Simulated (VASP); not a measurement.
# GaSe: excitons from the Bethe-Salpeter equation, part 3 of 3

Aim: the optical spectrum of GaSe with the electron-hole interaction. The cell has space group P6_3/mmc. The start is a cell from a database of measured crystal structures.

VASP 6.6.1, plane waves and PAW; the level of theory is named at each step.

So far, lowest excitation (eV): step 5 (BSE, Tamm-Dancoff) 1.98.

The database entry behind the starting cell differs from later determinations by our own check (a about 0.4 % short), so it need not match the best structure at ambient conditions.

## (6) Without the electron-hole attraction

This step: BSE on G0W0 on PBE, without the electron-hole attraction; plane waves and PAW (Ga_d_GW, Se_GW) (VASP 6.6.1).

LADDER = .FALSE. removes the attraction and keeps the local fields, which shows what the attraction does.

The input, INCAR:

```
SYSTEM = GaSe
PREC = Accurate
ENCUT = 430
ISMEAR = 0
SIGMA = 0.01
LREAL = .FALSE.
GGA = PE
NBANDS = 440
ALGO = BSE
NBANDSO = 5
NBANDSV = 4
OMEGAMAX = 25
NEDOS = 1000
CSHIFT = 0.1
PRECFOCK = Fast
LWAVE = .FALSE.
LCHARG = .FALSE.
ENCUTGW = 100
ANTIRES = 0
LADDER = .FALSE.
```

The input, POSCAR:

```
GaSe
1.0
    3.7420000000      0.0000000000      0.0000000000
   -1.8710000000      3.2406670610      0.0000000000
    0.0000000000      0.0000000000     15.9190000000
Ga Se
4 4
Direct
    0.3333333333      0.6666666667      0.1770000000
    0.6666666667      0.3333333333      0.6770000000
    0.3333333333      0.6666666667      0.3230000000
    0.6666666667      0.3333333333      0.8230000000
    0.3333333333      0.6666666667      0.6000000000
    0.6666666667      0.3333333333      0.1000000000
    0.3333333333      0.6666666667      0.9000000000
    0.6666666667      0.3333333333      0.4000000000
```

The input, KPOINTS:

```
Automatic mesh
0
Gamma
6 6 1
0 0 0
```

Potentials, in the order of the species: Ga_d_GW and Se_GW (PBE family, release 64).

Started as:

```console
$ mpirun -np 8 vasp_std
```

The log of the run:

```text
[banner, memory and clock lines left out]
 LDA part: xc-table for (Slater+PW92), standard interpolation
 found WAVECAR, reading the header
 POSCAR, INCAR and KPOINTS ok, starting setup
 FFT: planning ... GRIDC
 FFT: planning ... GRID_SOFT
 FFT: planning ... GRID
 reading WAVECAR
 the WAVECAR file was read successfully
 initial charge from wavefunction
 available memory per node:     97.01 GB, setting MAXMEM to     99339

 Doing            0  frequencies on each core in blocks of            0
 parallelization over k-points
 Using distributed matrix
 Using distributed eigensolver
 allocating two-electron 4 orbital integral table    5    4    5    4
 BSE setting up matrix
 available memory per node:     96.82 GB, setting MAXMEM to     99145
 Calculate matrix elements of the BSE Hamiltonian:
 Workload is divided into blocks of two-electron 4 orbital integrals computed in
  parallel.
 Each block/integral has dimensions  of (   5,   4,   5,   4) orbitals
 Total number of blocks/integrals:                  666
 Number of spins:                                     1
 Number of kpoints:                                  36
 Spin channel:                                        1
  Number of blocks of unoccupied bands:               1
  Number of blocks of occupied bands:                 1
 Number of rows/columns of blocks:                   36

                                                        Time (sec)
               Integrals                 Ranks       Real         CPU
  [         1 -        288/       666]     8         0.89        0.00
  [       289 -        576/       666]     8         1.88        0.00
  [       577 -        648/       666]     6         2.22        0.00
  [       649 -        666/       666]     6         2.43        0.00

[... 7 parts as in an earlier step ...]
```

It took 7.2 s on 8 MPI ranks of AMD EPYC 7R43, shared host; peak memory 2.3 GiB.

OUTCAR, selected parts (step 6):

```text
   NELECT =      76.0000    total number of electrons

 E-fermi :   3.7621

[... 9 parts as in an earlier step ...]

[... 1 further part left out ...]
```

This step gave:

```
lowest excitation : 2.229 eV
```

The imaginary dielectric function has structure finer than the step of the table below, so its rows give means over 1 eV, whole bins alone (the curve runs from 0 to 25 eV). Peaks (eV: height): xx 3.1: 7.47, 4.4: 10.2, 5.3: 22.3, 6.1: 5.97; yy 3.1: 7.47, 4.4: 10.1, 5.3: 22.8, 6.1: 6.01; zz 2.3: 10.7, 4.3: 9.89, 5.8: 8.65, 7.0: 8.33, 7.8: 31.6.

From 5 filled and 4 empty bands alone, without any pair above OMEGAMAX = 25 eV, so strength is missing wherever others contribute; lines are broadened by CSHIFT, which also makes the tail under the first line. Imaginary dielectric function against photon energy; means over each step:

```csv
photon energy (eV),xx,yy,zz
1,0.0391,0.0393,0.100
2,0.140,0.141,3.01
3,2.39,2.39,0.529
4,3.74,3.74,4.32
5,13.0,13.2,6.11
6,4.36,4.39,4.05
7,1.36,1.37,3.42
8,0.130,0.131,8.72
9,0.0570,0.0575,0.294
10,0.0328,0.0331,0.0941
11,0.0212,0.0214,0.0481
12,0.0147,0.0149,0.0294
13,0.0108,0.0109,0.0198
14,0.00815,0.00823,0.0142
15,0.00635,0.00640,0.0106
16,0.00505,0.00509,0.00822
17,0.00408,0.00413,0.00650
18,0.00337,0.00340,0.00527
19,0.00280,0.00283,0.00433
20,0.00236,0.00239,0.00361
21,0.00202,0.00203,0.00305
```

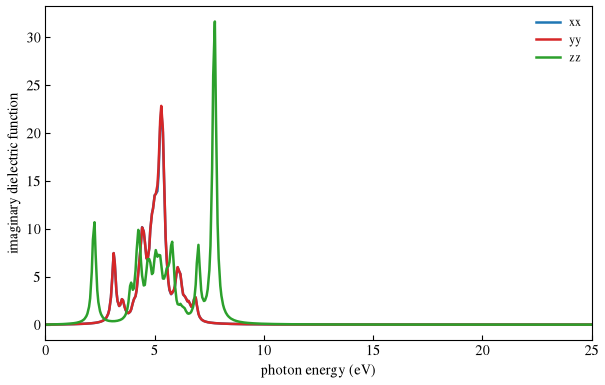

Imaginary dielectric function against photon energy.

The lowest excitation lies at 2.229 eV, +248 meV against the Tamm-Dancoff singlet. Peak heights aren't converged with the mesh, least of all at the onset.

## (7) Independent quasiparticles

This step: BSE on G0W0 on PBE, independent quasiparticles; plane waves and PAW (Ga_d_GW, Se_GW) (VASP 6.6.1).

With LADDER and LHARTREE off the pairs don't interact at all, so the lowest line must equal the direct gap.

INCAR: that of step 6 with these lines changed.

```diff
@@ -20 +20,2 @@
 LADDER = .FALSE.
+LHARTREE = .FALSE.
```

POSCAR is that of step 6.

KPOINTS is that of step 6.

Started as:

```console
$ mpirun -np 8 vasp_std
```

The log of the run:

```text
[banner, memory and clock lines left out]
 LDA part: xc-table for (Slater+PW92), standard interpolation
 found WAVECAR, reading the header
 POSCAR, INCAR and KPOINTS ok, starting setup
 FFT: planning ... GRIDC
 FFT: planning ... GRID_SOFT
 FFT: planning ... GRID
 reading WAVECAR
 the WAVECAR file was read successfully
 initial charge from wavefunction
 available memory per node:     96.19 GB, setting MAXMEM to     98498

 Doing            0  frequencies on each core in blocks of            0
 parallelization over k-points
 Using distributed matrix
 Using distributed eigensolver
 allocating two-electron 4 orbital integral table    5    4    5    4
 BSE setting up matrix
 available memory per node:     95.87 GB, setting MAXMEM to     98170
 Calculate matrix elements of the BSE Hamiltonian:
 Workload is divided into blocks of two-electron 4 orbital integrals computed in
  parallel.
 Each block/integral has dimensions  of (   5,   4,   5,   4) orbitals
 Total number of blocks/integrals:                  666
 Number of spins:                                     1
 Number of kpoints:                                  36
 Spin channel:                                        1
  Number of blocks of unoccupied bands:               1
  Number of blocks of occupied bands:                 1
 Number of rows/columns of blocks:                   36

                                                        Time (sec)
               Integrals                 Ranks       Real         CPU
  [         1 -        288/       666]     8         0.23        0.00
  [       289 -        576/       666]     8         0.44        0.00
  [       577 -        648/       666]     6         0.51        0.00
  [       649 -        666/       666]     6         0.54        0.00

[... 7 parts as in an earlier step ...]
```

The job ended after 5 s (8 MPI ranks; peak memory 2.3 GiB; 34 s of CPU time).

OUTCAR, selected parts (step 7):

```text
   NELECT =      76.0000    total number of electrons

 E-fermi :   3.7621

[... 9 parts as in an earlier step ...]

[... 1 further part left out ...]
```

This step gave:

```yaml
lowest_excitation: 2.216 eV
```

The imaginary dielectric function has structure finer than the step of the table below, so its rows give means over 2 eV, whole bins alone (the curve runs from 0 to 25 eV). Peaks (eV: height): xx 3.1: 7.80, 4.4: 11.6, 5.3: 22.3; yy 3.1: 7.80, 4.4: 11.7, 5.3: 22.6; zz 2.3: 11.8, 3.9: 12.1, 4.2: 18.4, 4.9: 21.3, 6.3: 6.17.

From 5 filled and 4 empty bands alone, without any pair above OMEGAMAX = 25 eV, so strength is missing wherever others contribute; lines are broadened by CSHIFT, which also makes the tail under the first line. The imaginary dielectric function by photon energy; means over each step:

```csv
photon energy (eV),xx,yy,zz
2,0.327,0.328,2.06
4,6.08,6.10,8.09
6,6.05,6.14,4.77
8,0.149,0.149,0.356
10,0.0316,0.0318,0.0344
12,0.0142,0.0144,0.0155
14,0.00787,0.00795,0.00865
16,0.00489,0.00492,0.00539
18,0.00326,0.00329,0.00361
20,0.00230,0.00232,0.00254
22,0.00168,0.00169,0.00186
```

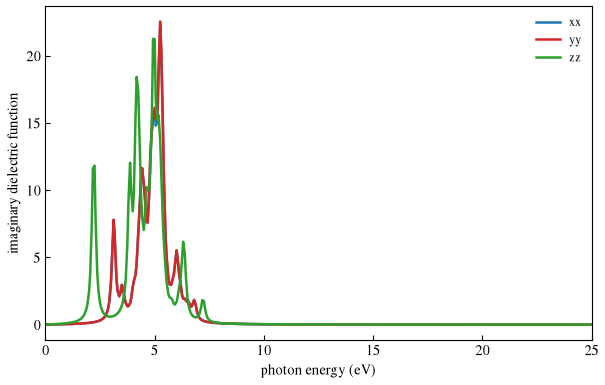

Imaginary dielectric function, plotted against photon energy.

The lowest excitation lies at 2.216 eV, +235 meV against the Tamm-Dancoff singlet. Peak heights aren't converged with the mesh, least of all at the onset.

## (8) Summary

This step: BSE on G0W0 on PBE; plane waves and PAW (VASP 6.6.1).

Derived from the runs above.

Cost is wall time times ranks on a shared host, for this step alone, without the steps before it. Excitations by level:

```csv
level,first excitation (eV),cost (core minutes)
"BSE, Tamm-Dancoff",1.981,1.25
without the electron-hole attraction,2.229,0.96
independent quasiparticles,2.216,0.67
```

## (9) Summary of results

| Item | Value |
| --- | --- |
| BSE, Tamm-Dancoff | lowest vertical excitation 1.981 eV; direct gap 2.216 eV |
| without the electron-hole attraction | lowest vertical excitation 2.229 eV; direct gap 2.216 eV |
| independent quasiparticles | lowest vertical excitation 2.216 eV; direct gap 2.216 eV |

What this shows: The Bethe-Salpeter equation puts the lowest vertical singlet excitation at 1.981 eV, 0.23 eV below the direct gap of 2.216 eV; the states within 10 meV of it carry 68 % of the strength of the strongest such group among the lowest 40 states. The attraction moves the centre of weight of eps2 xx over the computed range by -0.62 eV against the run without the attraction, a shift that holds the same mesh error. The binding energy was not obtained: in a well-screened crystal the exciton spreads over many cells, and on this mesh its distance from the gap is set by the mesh and is far too large. On such a mesh the heights of single peaks aren't converged either. Bands, response cutoff and mesh of the GW step weren't tested in this session. Only vertical pairs enter; the least gap on the mesh is indirect, 1.887 eV, and its phonon-assisted absorption is absent. Only the bands set by NBANDSO and NBANDSV form pairs, and any pair above OMEGAMAX = 25 eV is dropped, so the spectrum is that of this window; the window can cut degenerate bands, and the ratio of directions in the curves is that of the window, not of the crystal. Spin-orbit coupling is left out; with Ga and Se in the cell it can split or shift band edges, by an amount that depends on which atoms form them and isn't tested here. The given cell is kept, although it stands at +3.0 GPa at PBE and ENCUT = 430 eV, which holds the mismatch of the given cell with this functional and any basis-set error. The atoms weren't relaxed and carry forces of up to 1.2 eV/Å at PBE in the first static run, so the numbers belong to the given coordinates, and a relaxation would change them. Not tabulated here, as repeats of values shown or as unfit to read for their mesh, reference level or band range: eps2 curves (empty bands); eps1 curves and static values (BSE, empty bands, independent quasiparticles, without the electron-hole attraction); gaps (empty bands); exciton binding energies (BSE); line lists of runs without attraction (independent quasiparticles, without the electron-hole attraction).

[Lines on the potential files, build, host, timing and source positions are cut from VASP's logs without a mark.]

[Logs are printed without paths, hosts, clocks, repeated set-up lines and the standing remarks that a program may print on its own settings, such as how far it seeks lower states.]

[Hosts, paths, dates, database ids (printed as entryN), source tags and the programs' standing remarks are cut or masked in the printed files.]

[Pressures printed for these runs are not shown converged in the cutoff: they can be off by several GPa and have the wrong sign.]

[In band tables of VASP the shares of atoms and orbitals are scaled to a sum of 1 inside the atoms' spheres.]
